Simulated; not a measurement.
Single-point calculation, with input and output: H2O

- system: H2O
- method: RKS B2PLYP (frozen core)/def2-TZVPP

The geometry comes from this level: PBE0-D4/def2-TZVP.

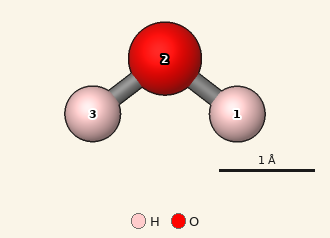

*The structure (ball-and-stick view, seen on its broad side; atoms are numbered from 1 in the order of the input).*

### The input
```yaml
crystal:
  periodic: [false, false, false]
  atoms:
    - {symbol: H, position_ang: [-1.375454, 1.264624, 1.119455]}
    - {symbol: O, position_ang: [-1.164602, 1.388707, 0.191587]}
    - {symbol: H, position_ang: [-2.004563, 1.578961, -0.231575]}
basis:
  gaussian: {orbitals: def2-TZVPP}
hamiltonian: {xc: {name: B2PLYP}}
```

Machine: 8 threads of Arm Neoverse V2, 23 GiB of memory available, shared host.

Command:
```bash
dft run in.yaml --threads 8 --pin off --events-out ev --progress --plain --max-ram 19148MiB
```

### Output
```
Functional definition: B2PLYP
  name "B2PLYP"
  cite "Grimme, J. Chem. Phys. 124, 034108 (2006) doi:10.1063/1.2148954"
  cite "Becke, Phys. Rev. A 38, 3098 (1988) doi:10.1103/PhysRevA.38.3098"
  cite "Lee, Yang & Parr, Phys. Rev. B 37, 785 (1988) doi:10.1103/PhysRevB.37.785"
  parameter a = 0.53
  parameter c = 0.27
  exchange = (1 - a)*b88_x + a*exact_x
  correlation = (1 - c)*lyp_c + c*(mp2_os + mp2_ss)
361 factors; integrals over basis functions are off by at most 7.6e-4 eV
mean field evaluation 1: about -2074.0671 eV, gradient 4.3e1 eV
mean field evaluation 2: about -2074.0672 eV, gradient 4.3e1 eV
mean field evaluation 4: about -2077.0364 eV, gradient 8.3e-1 eV
mean field evaluation 8: about -2077.0383 eV, gradient 4.7e-3 eV
mean field evaluation 16: about -2077.0383 eV, gradient 8.4e-7 eV
mean field -2077.03827819 eV, -76.3297488563 hartree, gradient 8.4e-7 eV, S^2 0.000000; 0 other end points of the search recorded, 0 dependent functions left out
1 core orbitals not correlated: weight in the atoms' cores, before any rotation towards them, 1.000 or more for the frozen orbitals, at most 0.000 for the correlated occupied ones
reference -2077.03836321 eV, -76.3297519810 hartree; 4, 4 occupied and 54, 54 virtual orbitals, 361 factors
second order -8.41873199 eV of doubles, -0.00000000 eV of singles
Total energy: -2079.31142085 eV, -76.4132853084 hartree
```

### Summary

| quantity | value |
| --- | --- |
| outcome | converged |
| total energy | −2079.3114 eV |
| mean-field energy | −2077.0384 eV |
| SCF solution under orbital rotations | stable |
| peak memory | 0.6 GiB |

The run behind this (3 atoms in its input) needed 0.2 s of wall time on 8 threads of Arm Neoverse V2. The machine was shared, and the program was a development build.
